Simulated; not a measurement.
Geometry relaxation, with input and output: CH3AlCl2O

CH3AlCl2O, computed with RKS PBE0-D4/def2-TZVP.

Figures and captions count atoms from 1; the log counts them from 0 in places.

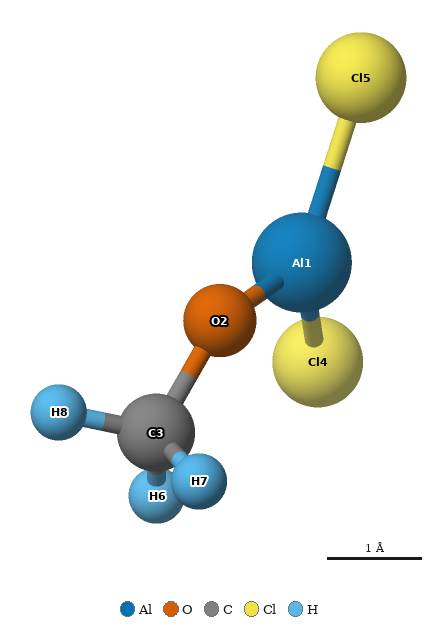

*The input geometry (ball-and-stick view, seen at a tilt; atoms are numbered from 1 in the order of the input). Sticks mark near contacts.*

Bond lengths as drawn: Al–Cl 2.08 to 2.09 Å, Al–O 1.67 Å, C–H 1.09 to 1.10 Å and C–O 1.40 Å.

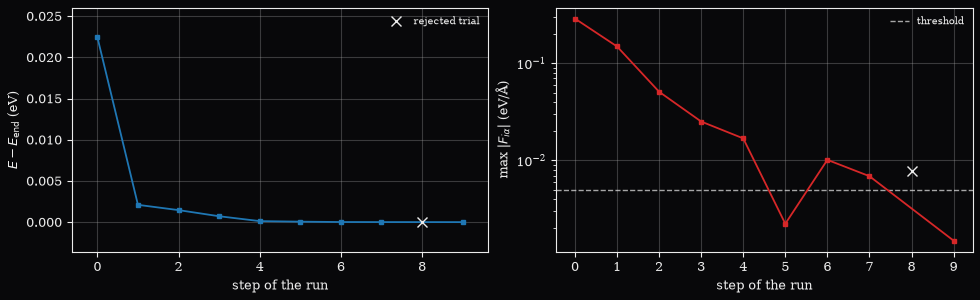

*Progress of the relaxation, step by step (the first geometry is step 0 here and step 1 in the log).*

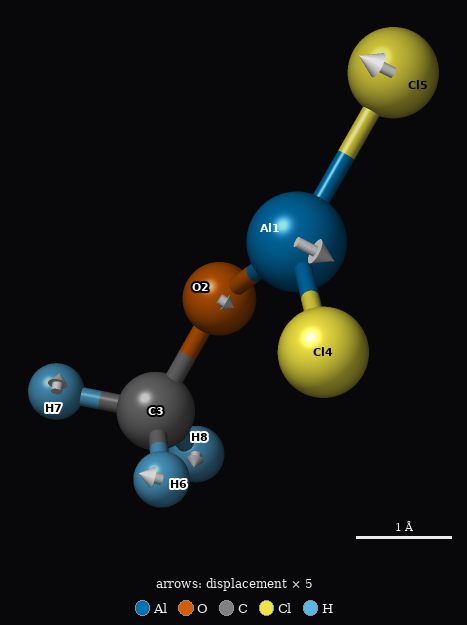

*The starting structure with the displacements as white arrows, magnified 5 times (ball-and-stick view, seen at a tilt). The two geometries are laid on each other by the best rigid fit.*

The atom that moves furthest after the best rigid fit is Al1 (0.095 Å). Largest moves by element: Al 0.095 Å, Cl 0.086 Å, H 0.052 Å, O 0.037 Å, C 0.006 Å. Distances before and after: Al1–Cl4 2.087 → 2.080 Å, Al1–Cl5 2.077 → 2.071 Å, Al1–O2 1.670 → 1.664 Å. The energy falls by 0.022 eV in 9 geometry steps. The largest force component goes from 0.29 to 0.0015 eV/Å. The line search rejected the trial step at point 8 (counted from 0) and went back. (Atoms are counted from 1 in the order of the input.)

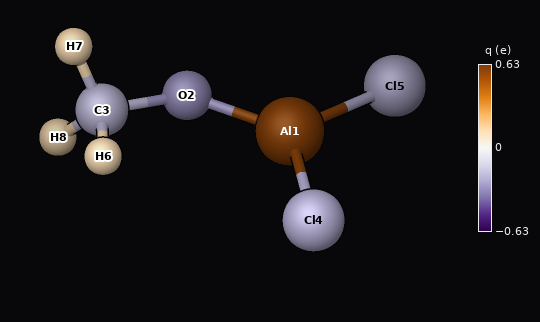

*Mulliken charges, as the colour of each atom (ball-and-stick view, seen at a tilt; atoms are numbered from 1 in the order of the input; Mulliken charges depend strongly on the basis).*

By element: Al +0.60, O −0.30, C −0.21, Cl −0.24 to −0.22 and H +0.12 to +0.13 e.

The input that produced these results follows, with the program's output.

Input
```yaml
crystal:
  periodic: [false, false, false]
  atoms:
    - {symbol: Al, position_ang: [-0.064080, 0.835245, 0.949478]}
    - {symbol: O, position_ang: [0.094871, -0.736302, 0.408865]}
    - {symbol: C, position_ang: [-0.516741, -1.513053, -0.583653]}
    - {symbol: Cl, position_ang: [-1.527494, 2.092151, 0.151898]}
    - {symbol: Cl, position_ang: [0.976782, 1.421965, 2.648412]}
    - {symbol: H, position_ang: [-1.319659, -0.974804, -1.099751]}
    - {symbol: H, position_ang: [0.224890, -1.820066, -1.327639]}
    - {symbol: H, position_ang: [-0.941359, -2.415966, -0.135653]}
basis:
  gaussian: {orbitals: def2-TZVP}
hamiltonian: {xc: pbe0, dispersion: d4}
relax: {f_tol: 0.005, max_steps: 200}
```

Launch command:
```bash
dft run in.yaml --threads 8 --pin off --events-out ev --progress --plain --max-ram 19148MiB
```

Output
```
Functional definition: PBE0
  name "PBE0"
  cite "Adamo & Barone, J. Chem. Phys. 110, 6158 (1999) doi:10.1063/1.478522"
  cite "Perdew, Burke & Ernzerhof, Phys. Rev. Lett. 77, 3865 (1996) doi:10.1103/PhysRevLett.77.3865"
  parent pbe
  parameter a = 0.25
  parameter kappa = 0.804
  parameter beta = 0.06672455060314922
  exchange = (1 - a)*pbe_x(kappa = kappa, mu = beta*pi^2/3) + a*exact_x
  correlation = pbe_c(beta = beta)
1278 factors; their error is unknown
mean field evaluation 1: about -34761.6423 eV, gradient 5.6e1 eV
mean field evaluation 2: about -34747.8836 eV, gradient 1.0e2 eV
mean field evaluation 4: about -34767.5890 eV, gradient 4.5e0 eV
mean field evaluation 8: about -34767.6253 eV, gradient 6.6e-2 eV
mean field evaluation 16: about -34767.7115 eV, gradient 7.5e-5 eV
mean field -34767.71154850 eV, -1277.6898330061 hartree, gradient 7.5e-5 eV, S^2 0.000000; 0 other end points of the search recorded, 0 dependent functions left out
the calculation of the forces begins
reference -34767.71158131 eV, -1277.6898342117 hartree; 32, 32 occupied and 159, 159 virtual orbitals, 1278 factors
relax step   1: F+E_penalty+E_count = -34767.87543500 eV  Δ(F+E_penalty+E_count) = +0.000e0 eV  max|allowed force component| = 2.887e-1 eV/Å  Δτ_max = 0.0000 Å  (27 SCF iters, accepted)
these checks for a lower state are left out or cut short: starts, cluster_reference, orbital_swaps, neighbouring_geometries, increment
1278 factors; their error is unknown
mean field -34767.73195400 eV, -1277.6905828944 hartree, gradient 1.8e-5 eV, S^2 0.000000; 0 other end points of the search recorded, 0 dependent functions left out
the calculation of the forces begins
reference -34767.73198677 eV, -1277.6905840988 hartree; 32, 32 occupied and 159, 159 virtual orbitals, 1278 factors
relax step   2: F+E_penalty+E_count = -34767.89578914 eV  Δ(F+E_penalty+E_count) = -2.035e-2 eV  max|allowed force component| = 1.491e-1 eV/Å  Δτ_max = 0.0793 Å  (30 SCF iters, accepted)
these checks for a lower state are left out or cut short: starts, cluster_reference, orbital_swaps, neighbouring_geometries, increment
1278 factors; their error is unknown
mean field -34767.73249670 eV, -1277.6906028382 hartree, gradient 1.4e-5 eV, S^2 0.000000; 0 other end points of the search recorded, 0 dependent functions left out
the calculation of the forces begins
reference -34767.73252948 eV, -1277.6906040428 hartree; 32, 32 occupied and 159, 159 virtual orbitals, 1278 factors
relax step   3: F+E_penalty+E_count = -34767.89642886 eV  Δ(F+E_penalty+E_count) = -6.397e-4 eV  max|allowed force component| = 5.098e-2 eV/Å  Δτ_max = 0.0142 Å  (32 SCF iters, accepted)
these checks for a lower state are left out or cut short: starts, cluster_reference, orbital_swaps, neighbouring_geometries, increment
1278 factors; their error is unknown
mean field evaluation 32: about -34767.6481 eV, gradient 6.2e-1 eV
mean field -34767.73317264 eV, -1277.6906276784 hartree, gradient 1.4e-5 eV, S^2 0.000000; 0 other end points of the search recorded, 0 dependent functions left out
the calculation of the forces begins
reference -34767.73320541 eV, -1277.6906288827 hartree; 32, 32 occupied and 159, 159 virtual orbitals, 1278 factors
relax step   4: F+E_penalty+E_count = -34767.89717279 eV  Δ(F+E_penalty+E_count) = -7.439e-4 eV  max|allowed force component| = 2.517e-2 eV/Å  Δτ_max = 0.0110 Å  (32 SCF iters, accepted)
these checks for a lower state are left out or cut short: starts, cluster_reference, orbital_swaps, neighbouring_geometries, increment
1278 factors; their error is unknown
mean field -34767.73376707 eV, -1277.6906495233 hartree, gradient 1.4e-5 eV, S^2 0.000000; 0 other end points of the search recorded, 0 dependent functions left out
the calculation of the forces begins
reference -34767.73379985 eV, -1277.6906507282 hartree; 32, 32 occupied and 159, 159 virtual orbitals, 1278 factors
relax step   5: F+E_penalty+E_count = -34767.89776380 eV  Δ(F+E_penalty+E_count) = -5.910e-4 eV  max|allowed force component| = 1.688e-2 eV/Å  Δτ_max = 0.0328 Å  (31 SCF iters, accepted)
these checks for a lower state are left out or cut short: starts, cluster_reference, orbital_swaps, neighbouring_geometries, increment
1278 factors; their error is unknown
mean field -34767.73385587 eV, -1277.6906527868 hartree, gradient 1.3e-5 eV, S^2 0.000000; 0 other end points of the search recorded, 0 dependent functions left out
the calculation of the forces begins
reference -34767.73388867 eV, -1277.6906539921 hartree; 32, 32 occupied and 159, 159 virtual orbitals, 1278 factors
relax step   6: F+E_penalty+E_count = -34767.89783172 eV  Δ(F+E_penalty+E_count) = -6.792e-5 eV  max|allowed force component| = 2.231e-3 eV/Å  Δτ_max = 0.0112 Å  (32 SCF iters, accepted)
these checks for a lower state are left out or cut short: starts, cluster_reference, orbital_swaps, neighbouring_geometries, increment
1278 factors; their error is unknown
mean field -34767.73392829 eV, -1277.6906554483 hartree, gradient 1.3e-5 eV, S^2 0.000000; 0 other end points of the search recorded, 0 dependent functions left out
the calculation of the forces begins
reference -34767.73396110 eV, -1277.6906566541 hartree; 32, 32 occupied and 159, 159 virtual orbitals, 1278 factors
relax step   7: F+E_penalty+E_count = -34767.89787410 eV  Δ(F+E_penalty+E_count) = -4.238e-5 eV  max|allowed force component| = 1.015e-2 eV/Å  Δτ_max = 0.0178 Å  (31 SCF iters, accepted)
these checks for a lower state are left out or cut short: starts, cluster_reference, orbital_swaps, neighbouring_geometries, increment
1278 factors; their error is unknown
mean field evaluation 64: about -34767.7339 eV, gradient 2.7e-3 eV
mean field -34767.73393481 eV, -1277.6906556878 hartree, gradient 1.3e-5 eV, S^2 0.000000; 0 other end points of the search recorded, 0 dependent functions left out
the calculation of the forces begins
reference -34767.73396762 eV, -1277.6906568936 hartree; 32, 32 occupied and 159, 159 virtual orbitals, 1278 factors
relax step   8: F+E_penalty+E_count = -34767.89788123 eV  Δ(F+E_penalty+E_count) = -7.124e-6 eV  max|allowed force component| = 6.890e-3 eV/Å  Δτ_max = 0.0067 Å  (32 SCF iters, accepted)
these checks for a lower state are left out or cut short: starts, cluster_reference, orbital_swaps, neighbouring_geometries, increment
1278 factors; their error is unknown
mean field -34767.73392151 eV, -1277.6906551991 hartree, gradient 1.3e-5 eV, S^2 0.000000; 0 other end points of the search recorded, 0 dependent functions left out
the calculation of the forces begins
reference -34767.73395433 eV, -1277.6906564050 hartree; 32, 32 occupied and 159, 159 virtual orbitals, 1278 factors
relax step   9: F+E_penalty+E_count = -34767.89786306 eV  Δ(F+E_penalty+E_count) = +1.816e-5 eV  max|allowed force component| = 7.800e-3 eV/Å  Δτ_max = 0.0131 Å  (31 SCF iters, rejected (line search))
these checks for a lower state are left out or cut short: starts, cluster_reference, orbital_swaps, neighbouring_geometries, increment
1278 factors; their error is unknown
mean field -34767.73394018 eV, -1277.6906558851 hartree, gradient 1.3e-5 eV, S^2 0.000000; 0 other end points of the search recorded, 0 dependent functions left out
the calculation of the forces begins
reference -34767.73397299 eV, -1277.6906570908 hartree; 32, 32 occupied and 159, 159 virtual orbitals, 1278 factors
relax step  10: F+E_penalty+E_count = -34767.89788638 eV  Δ(F+E_penalty+E_count) = -5.155e-6 eV  max|allowed force component| = 1.496e-3 eV/Å  Δτ_max = 0.0033 Å  (32 SCF iters, accepted)
1278 factors; their error is unknown
mean field evaluation 96: about -34767.7338 eV, gradient 3.0e-1 eV
mean field -34767.73394018 eV, -1277.6906558851 hartree, gradient 1.3e-5 eV, S^2 0.000000; 1 other end points of the search recorded, 0 dependent functions left out
the calculation of the forces begins
reference -34767.73397299 eV, -1277.6906570908 hartree; 32, 32 occupied and 159, 159 virtual orbitals, 1278 factors
Total energy: -34767.89791919 eV, -1277.6966820026 hartree
Atom 0 at    -0.132963     0.807277     1.009669 Å, force     0.000482     0.000148     0.000597 eV/Å
Atom 1 at     0.063785    -0.739685     0.427781 Å, force    -0.001180     0.000149    -0.001496 eV/Å
Atom 2 at    -0.513844    -1.512800    -0.589230 Å, force     0.000631    -0.000705    -0.000127 eV/Å
Atom 3 at    -1.533885     2.092342     0.164733 Å, force     0.000023    -0.000126    -0.000079 eV/Å
Atom 4 at     1.038639     1.444511     2.593921 Å, force    -0.000045    -0.000131    -0.000035 eV/Å
Atom 5 at    -1.287068    -0.966127    -1.140033 Å, force     0.000476    -0.000373     0.000520 eV/Å
Atom 6 at     0.258640    -1.826125    -1.297262 Å, force    -0.000661     0.000398     0.000865 eV/Å
Atom 7 at    -0.966095    -2.410224    -0.157621 Å, force     0.000275     0.000641    -0.000246 eV/Å
Dipole moment:    -0.097243    -0.256389    -0.235930 e Å
```

Trajectory as extended XYZ (Å, eV, eV/Å), 10 frames, from step=1 to step=10
```
8
Properties=species:S:1:pos:R:3:forces:R:3 step=1 energy=-34767.87544
Al   -0.0641    0.8352    0.9495   -0.2887  -0.1482   0.2475
O     0.0949   -0.7363    0.4089    0.0847   0.1798  -0.0031
C    -0.5167   -1.5131   -0.5837   -0.0069  -0.0252  -0.0902
Cl   -1.5275    2.0922    0.1519    0.1626  -0.0351  -0.0349
Cl    0.9768    1.4220    2.6484    0.0420   0.0099  -0.1618
H    -1.3197   -0.9748   -1.0998    0.0042   0.0000   0.0052
H     0.2249   -1.8201   -1.3276   -0.0044   0.0084   0.0146
H    -0.9414   -2.4160   -0.1357    0.0065   0.0103   0.0227
8
Properties=species:S:1:pos:R:3:forces:R:3 step=2 energy=-34767.89579
Al   -0.1202    0.8113    1.0001    0.0015  -0.0746  -0.0319
O     0.0994   -0.7327    0.4034   -0.0064   0.1491   0.0643
C    -0.5139   -1.5114   -0.5875   -0.0529  -0.0406   0.0014
Cl   -1.5033    2.1024    0.1256    0.0498  -0.0449   0.0353
Cl    0.9963    1.4274    2.6357   -0.0259  -0.0108  -0.0569
H    -1.3283   -0.9796   -1.0922    0.0200   0.0039  -0.0112
H     0.2231   -1.8103   -1.3387    0.0096   0.0234   0.0151
H    -0.9259   -2.4180   -0.1345    0.0043  -0.0053  -0.0160
8
Properties=species:S:1:pos:R:3:forces:R:3 step=3 energy=-34767.89643
Al   -0.1249    0.8111    0.9986   -0.0127   0.0510   0.0183
O     0.0926   -0.7298    0.4086    0.0017  -0.0118  -0.0219
C    -0.5128   -1.5101   -0.5864   -0.0448  -0.0356   0.0314
Cl   -1.5100    2.1020    0.1285    0.0444  -0.0373   0.0326
Cl    1.0040    1.4199    2.6263   -0.0143   0.0132  -0.0268
H    -1.3215   -0.9775   -1.0975   -0.0003   0.0106  -0.0268
H     0.2294   -1.8112   -1.3305    0.0255   0.0214   0.0031
H    -0.9296   -2.4153   -0.1357    0.0005  -0.0116  -0.0098
8
Properties=species:S:1:pos:R:3:forces:R:3 step=4 energy=-34767.89717
Al   -0.1260    0.8094    1.0014    0.0003   0.0252   0.0137
O     0.0865   -0.7326    0.4128   -0.0129  -0.0188  -0.0123
C    -0.5145   -1.5112   -0.5865   -0.0099  -0.0190   0.0117
Cl   -1.5099    2.1000    0.1352    0.0100  -0.0098   0.0097
Cl    1.0087    1.4275    2.6199    0.0009   0.0102  -0.0063
H    -1.3175   -0.9764   -1.1047   -0.0012   0.0056  -0.0103
H     0.2346   -1.8099   -1.3249    0.0129   0.0072  -0.0008
H    -0.9348   -2.4176   -0.1413    0.0000  -0.0005  -0.0054
8
Properties=species:S:1:pos:R:3:forces:R:3 step=5 energy=-34767.89776
Al   -0.1291    0.8074    1.0076   -0.0026   0.0021   0.0011
O     0.0618   -0.7426    0.4319    0.0079  -0.0008  -0.0023
C    -0.5164   -1.5131   -0.5867   -0.0169  -0.0059   0.0115
Cl   -1.5099    2.0992    0.1400   -0.0005   0.0022   0.0019
Cl    1.0254    1.4399    2.6062    0.0008  -0.0001  -0.0021
H    -1.3131   -0.9763   -1.1133    0.0043  -0.0015  -0.0050
H     0.2481   -1.7988   -1.3146    0.0057   0.0024  -0.0001
H    -0.9397   -2.4267   -0.1593    0.0012   0.0016  -0.0051
8
Properties=species:S:1:pos:R:3:forces:R:3 step=6 energy=-34767.89783
Al   -0.1307    0.8073    1.0084    0.0002   0.0007   0.0009
O     0.0612   -0.7422    0.4317   -0.0001   0.0006   0.0004
C    -0.5161   -1.5133   -0.5871    0.0010  -0.0022   0.0003
Cl   -1.5164    2.0980    0.1472   -0.0011   0.0013   0.0009
Cl    1.0300    1.4414    2.6018    0.0002  -0.0002  -0.0009
H    -1.3057   -0.9738   -1.1214    0.0003   0.0006  -0.0013
H     0.2520   -1.8053   -1.3090   -0.0002  -0.0011   0.0005
H    -0.9471   -2.4230   -0.1597   -0.0003   0.0004  -0.0007
8
Properties=species:S:1:pos:R:3:forces:R:3 step=7 energy=-34767.89787
Al   -0.1329    0.8073    1.0093    0.0024   0.0009   0.0020
O     0.0612   -0.7411    0.4304   -0.0055   0.0001  -0.0021
C    -0.5149   -1.5133   -0.5882    0.0101  -0.0006  -0.0078
Cl   -1.5273    2.0957    0.1588   -0.0010  -0.0004  -0.0005
Cl    1.0365    1.4434    2.5956   -0.0001   0.0001   0.0006
H    -1.2938   -0.9694   -1.1339    0.0013  -0.0012   0.0036
H     0.2574   -1.8174   -1.3008   -0.0069  -0.0009   0.0041
H    -0.9590   -2.4160   -0.1593   -0.0002   0.0020   0.0001
8
Properties=species:S:1:pos:R:3:forces:R:3 step=8 energy=-34767.89788
Al   -0.1325    0.8076    1.0090   -0.0011  -0.0014   0.0043
O     0.0624   -0.7403    0.4292   -0.0031  -0.0004  -0.0035
C    -0.5143   -1.5130   -0.5888    0.0069   0.0000  -0.0051
Cl   -1.5320    2.0934    0.1629    0.0001   0.0008  -0.0013
Cl    1.0381    1.4440    2.5943    0.0007   0.0006  -0.0004
H    -1.2893   -0.9672   -1.1382    0.0010  -0.0010   0.0031
H     0.2585   -1.8229   -1.2981   -0.0045  -0.0005   0.0027
H    -0.9638   -2.4124   -0.1585    0.0001   0.0018   0.0003
8
Properties=species:S:1:pos:R:3:forces:R:3 step=9 energy=-34767.89786 accepted=F
Al   -0.1350    0.8066    1.0116    0.0065   0.0035  -0.0070
O     0.0653   -0.7385    0.4261   -0.0005  -0.0019  -0.0011
C    -0.5128   -1.5123   -0.5902   -0.0078  -0.0030   0.0045
Cl   -1.5401    2.0895    0.1701    0.0000  -0.0017   0.0034
Cl    1.0423    1.4458    2.5909   -0.0035  -0.0009   0.0008
H    -1.2801   -0.9629   -1.1465    0.0025  -0.0018   0.0000
H     0.2606   -1.8340   -1.2934    0.0008   0.0034   0.0022
H    -0.9731   -2.4049   -0.1567    0.0020   0.0023  -0.0027
8
Properties=species:S:1:pos:R:3:forces:R:3 step=10 energy=-34767.89789
Al   -0.1330    0.8073    1.0097    0.0005   0.0001   0.0006
O     0.0638   -0.7397    0.4278   -0.0012   0.0001  -0.0015
C    -0.5138   -1.5128   -0.5892    0.0006  -0.0007  -0.0001
Cl   -1.5339    2.0923    0.1647    0.0000  -0.0001  -0.0001
Cl    1.0386    1.4445    2.5939    0.0000  -0.0001   0.0000
H    -1.2871   -0.9661   -1.1400    0.0005  -0.0004   0.0005
H     0.2586   -1.8261   -1.2973   -0.0007   0.0004   0.0009
H    -0.9661   -2.4102   -0.1576    0.0003   0.0006  -0.0002
```

Key numbers

| quantity | value |
| --- | --- |
| outcome | converged |
| total energy | −34767.8979 eV |
| mean-field energy | −34767.7340 eV |
| dispersion energy | −0.1639 eV |
| SCF solution under orbital rotations | stable |
| largest force (length of the vector) at the end | 0.002 eV/Å |
| dipole moment | 1.74 D |
| hardware | 8 threads of AMD EPYC, 31 GiB of memory available, shared host |
| wall time | 17 s (CPU time 1.8 min) |
| peak memory | 0.58 GiB |
